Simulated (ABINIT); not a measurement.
# Beyond one shot: GaAs (F-43m), part 3 of 3

Wanted: G0W0 and self-consistent gaps of GaAs (F-43m), with the cost of the cycles.

ABINIT 10.8.3; LDA and many-body steps on it, plane waves. Known limits of the many-body steps: not at the basis limit; screening runs away on this mesh; no spin-orbit coupling; coarse k mesh.

So far. Step 8 (evGW0, cycle 4): Against the cycle before, the gap moves by −0.002 eV. Step 11 (evGW, cycle 1): Against G0W0 in ABINIT (4×4×4 mesh, 239 bands, screening to 244.9 eV, Godby-Needs plasmon pole), the gap moves by +0.122 eV.

### 13. Screening, 4×4×4 mesh, 239 bands, screening to 244.9 eV

This step: RPA screening on LDA from quasiparticle energies, plane waves, norm-conserving pseudopotentials.

run.abi

```
acell 3*1.0 Angstrom
rprim 
  0.000000000000 2.826850000000 2.826850000000
  2.826850000000 0.000000000000 2.826850000000
  2.826850000000 2.826850000000 0.000000000000
ntypat 2
znucl 31 33
natom 2
typat 1 2
xred 
  0.000000000000 0.000000000000 0.000000000000
  0.250000000000 0.250000000000 0.250000000000
pp_dirpath "pseudos"
pseudos "Ga.upf, As.upf"
ecut 45
ngkpt 4 4 4
nshiftk 1
shiftk 0 0 0
kptopt 1
chksymbreak 0
istwfk *1
occopt 1
irdwfk 1
optdriver 3
nband 239
ecuteps 9
inclvkb 2
awtr 1
symchi 1
irdqps 1
gwcalctyp 10
nqptdm 7
qptdm 
  0.2500000000 0.0000000000 0.0000000000
  0.5000000000 0.0000000000 0.0000000000
  0.2500000000 0.2500000000 0.0000000000
  0.5000000000 0.2500000000 0.0000000000
  -0.2500000000 0.2500000000 0.0000000000
  0.5000000000 0.5000000000 0.0000000000
  -0.2500000000 0.5000000000 0.2500000000
indata_prefix "in"
outdata_prefix "out"
tmpdata_prefix "tmp"
```

mrgscr.stdin

```
2
merged
q0_SCR
out_SCR
1
```

On the command line:

```console
$ OMP_NUM_THREADS=1 mpirun -n 4 abinit run.abi > log; mrgscr < mrgscr.stdin
```

The program printed:

```text
.Version 10.8.3 of ABINIT. v10.8.2 released Aug 2026.

 Symmetries : space group F-4 3 m (#216); Bravais cF (face-center cubic)
[... echo of the input left out ...]
== DATASET  1 ==================================================================
-   mpi_nproc: 4, omp_nthreads: 1 (-1 if OMP is not activated)

--- !DatasetInfo
iteration_state: {dtset: 1, }
dimensions: {natom: 2, nkpt: 8, mband: 239, nsppol: 1, nspinor: 1, nspden: 1, mpw: 4477, }
cutoff_energies: {ecut:  45.0, pawecutdg:  -1.0, }
[...]
q-point number  1        q = ( 0.250000, 0.000000, 0.000000) [r.l.u.]
--------------------------------------------------------------------------------
[... chi0 elements left out ...]
  Average fulfillment of the sum rule on Im[epsilon] for q-point    2 :     63.70  [%]

--------------------------------------------------------------------------------
  q-point number  2        q = ( 0.500000, 0.000000, 0.000000) [r.l.u.]
--------------------------------------------------------------------------------
[... chi0 elements left out ...]
  Average fulfillment of the sum rule on Im[epsilon] for q-point    3 :     59.84  [%]

 [... 5 further q-points ...]
```

The job ended after 4.1 min (4 MPI ranks of Arm Neoverse V1, shared host; peak memory 2.3 GiB).

Numbers from this step:

* plasma frequency: 36.65 eV
* plane waves in the screening matrix: 411

This screening reads the quasiparticle levels of the cycle before.

### 14. evGW, cycle 2

This step: evGW on LDA, plane waves, norm-conserving pseudopotentials.

run.abi, as its differences from that of step 13:

```diff
@@ -23,12 +23,10 @@
 irdwfk 1
-optdriver 3
+optdriver 4
 nband 239
-ecuteps 9
-inclvkb 2
-awtr 1
-symchi 1
-irdqps 1
 gwcalctyp 10
-nqptdm 7
-qptdm 
+ecutsigx 45
+symsigma 1
+nkptgw 8
+kptgw 
+  0.0000000000 0.0000000000 0.0000000000
   0.2500000000 0.0000000000 0.0000000000
@@ -40,2 +38,15 @@
   -0.2500000000 0.5000000000 0.2500000000
+bdgw 
+  20 26
+  20 26
+  20 26
+  20 26
+  20 26
+  20 26
+  20 26
+  20 26
+ecuteps 9
+irdscr 1
+ppmodel 1
+irdqps 1
 indata_prefix "in"
```

On the command line:

```console
$ OMP_NUM_THREADS=1 mpirun -n 4 abinit run.abi > log
```

The program printed:

```text
.Version 10.8.3 of ABINIT. v10.8.2 released Aug 2026.

 Symmetries : space group F-4 3 m (#216); Bravais cF (face-center cubic)
[... echo of the input left out ...]
== DATASET  1 ==================================================================
-   mpi_nproc: 4, omp_nthreads: 1 (-1 if OMP is not activated)

--- !DatasetInfo
iteration_state: {dtset: 1, }
dimensions: {natom: 2, nkpt: 8, mband: 239, nsppol: 1, nspinor: 1, nspden: 1, mpw: 4477, }
cutoff_energies: {ecut:  45.0, pawecutdg:  -1.0, }
[...]
.  kptgw no:  6; Maximum DeltaE = (   0.003  -0.000) for band index:  2
.  kptgw no:  7; Maximum DeltaE = (   0.030   0.000) for band index:  1
.  kptgw no:  8; Maximum DeltaE = (   0.004   0.000) for band index:  3

== END DATASET(S) ==============================================================
================================================================================

 -outvars: echo values of variables after computation  --------
           etotal      0.0000000000E+00
            nband         239
             nkpt           8
          spgroup         216
 [... the other variables as echoed above ...]

 Calculation completed.
```

It took 9.1 min on 4 MPI ranks; peak memory 2.4 GiB.

This step gave:

```
quasiparticle gap on the mesh                         : 1.222 eV
gap of the density functional on the mesh             : 0.2656 eV
k of the valence top                                  : 0, 0, 0
k of the conduction bottom                            : 0, 0, 0
least direct quasiparticle gap on the computed points : 1.222 eV
```

Against the cycle before, the gap moves by +0.007 eV.

### 15. Side by side

Times are wall times on 4 MPI ranks of Arm Neoverse V1, shared host, good to a factor of about two. A run's time includes the screening step that it read.

```
           run   mesh  bands  screening cutoff (eV)  DFT gap (eV)  gap on the mesh (eV)  direct (eV)  ε∞ used     time
          G0W0  4×4×4    239                  244.9         0.266                 1.093        1.093   820.83  6.1 min
evGW0, cycle 1  4×4×4    239                  244.9         0.266                 1.296        1.296   820.83   14 min
evGW0, cycle 2  4×4×4    239                  244.9         0.266                 1.156        1.156   820.83   14 min
evGW0, cycle 3  4×4×4    239                  244.9         0.266                 1.175        1.175   820.83   14 min
evGW0, cycle 4  4×4×4    239                  244.9         0.266                 1.173        1.173   820.83   14 min
 evGW, cycle 1  4×4×4    239                  244.9         0.266                 1.215        1.215   241.26   13 min
 evGW, cycle 2  4×4×4    239                  244.9         0.266                 1.222        1.222   225.72   14 min
```

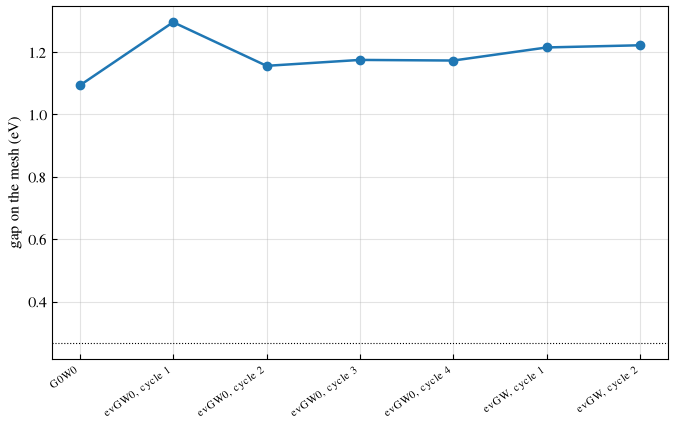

The gap through the cycles; the dotted line is the starting gap.

### 16. Summary of results

* G0W0: 1.093 eV
* evGW0, cycle 1: 1.296 eV
* evGW0, cycle 2: 1.156 eV
* evGW0, cycle 3: 1.175 eV
* evGW0, cycle 4: 1.173 eV
* evGW, cycle 1: 1.215 eV
* evGW, cycle 2: 1.222 eV
* known limits: not at the basis limit; screening runs away on this mesh; no spin-orbit coupling; coarse k mesh

Only the bands that the input lists are updated; the others, empty or deep, keep the functional's energies or take a rigid shift. The evGW loop starts from the last levels of evGW0, so its cycles and time come on top of those. evGW0 ends at 1.17 eV, +0.08 eV from G0W0, after 4 cycles that took 36 min beside the first screening; the last moved the gap by 0.002 eV. evGW ends at 1.22 eV, +0.13 eV from G0W0, after 2 cycles that took 27 min beside the first screening; the last moved the gap by 0.007 eV. The first cycle of evGW0 takes the full correction, without the factor Z, so it overshoots the one-shot value. Against experiment, by evGW, cycle 2: the direct gap of 1.22 eV lies −0.29 eV from the measured 1.51 eV (exciton, 77 K, 2020); the direct gap of 1.22 eV lies −0.20 eV from the measured 1.42 eV (exciton, 300 K, 2014); the direct gap of 1.22 eV lies −0.20 eV from the measured 1.418 ± 0.005 eV (direct, 300 K, 2008); the direct gap of 1.22 eV lies −0.19 eV from the measured 1.412 ± 0.01 eV (direct, 300 K, 2008). An exciton line or allowed optical edge lies below the quasiparticle gap by the binding energy; a forbidden edge can push the onset above it. These are gaps on the mesh, at modest bands and cutoff. The calculation has static nuclei and no excitons; a measured gap holds zero-point and thermal motion, which mostly lowers it. Bands and cutoff are finite, so the gap is not at the basis limit. The miss can reach some tenths of an eV and take either sign; the mesh is an error of its own. The 4×4×4 mesh is coarse for this cell, which bears on the long-range parts of exchange and screening. On this mesh the RPA ε∞ passes 90, more than nearly any semiconductor shows; a coarse mesh does this where one point with a narrow direct gap carries much weight. The screening is then too strong, and the G0W0 gap should not be taken as the material's. In the updated screening the q = 0 part is built from Kohn-Sham bands under a rigid shift, the other q from the quasiparticle levels. The many-body steps are scalar-relativistic: spin-orbit coupling is not in them.

[Paths, hosts, dates, memory and timing lines, banners, echoed tables and standing remarks are left out of the program output.]

[Logs are printed without paths, hosts, clocks, repeated set-up lines and the standing remarks that a program may print on its own settings, such as how far it seeks lower states.]

[Runs of the session that timed out or met a known fault of the program may be left out.]

[Hosts, paths, dates, database ids (printed as entryN), source tags and the programs' standing remarks are cut or masked in the printed files.]

[G0W0 gaps are taken among the corrected bands and points alone; a level outside them can change the order at an edge.]

[Where the unnamed code stands beside ABINIT at settings called matched, ABINIT's density can come from a denser mesh and the files from another edition; pairs whose starting gaps differed by over 0.03 eV were left out, so agreement reads better than it is.]
